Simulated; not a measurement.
# WSi₂: zone-centre modes as displacements

WSi₂, tetragonal, space group I4/mmm (No. 139), with a = 3.186 Å and c = 7.772 Å. Drawn are two of the zone-centre modes. The arrows give direction and relative size of each atom's displacement. Modes computed with LDA by linear response (a plane-wave cutoff of 420 eV and 20 × 20 × 20 k-points), at the computed lattice constants.

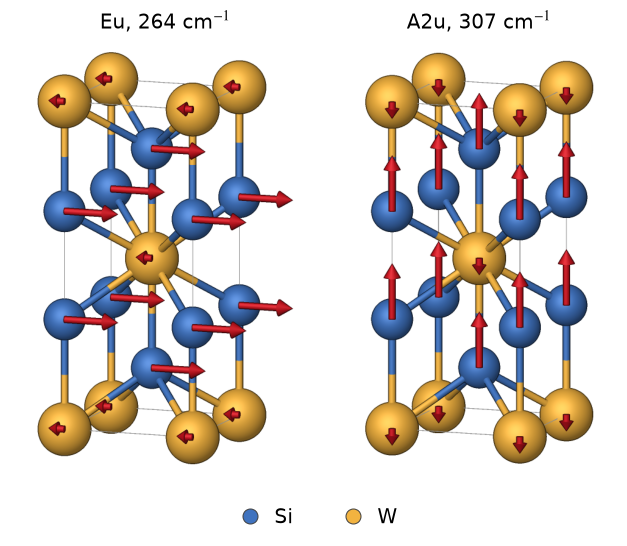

The Eu mode at 264 cm⁻¹ is twofold, so the motion can also point elsewhere; in it Si has 77 % of the kinetic energy. The A2u mode at 307 cm⁻¹: Si has 77 % of the kinetic energy.

The run (DFPT phonons, LDA, Si2W, 3 atoms, k-mesh 20×20×20, cutoff 420 eV) took 2.4 min on 4 threads of Arm Neoverse N1, shared host.
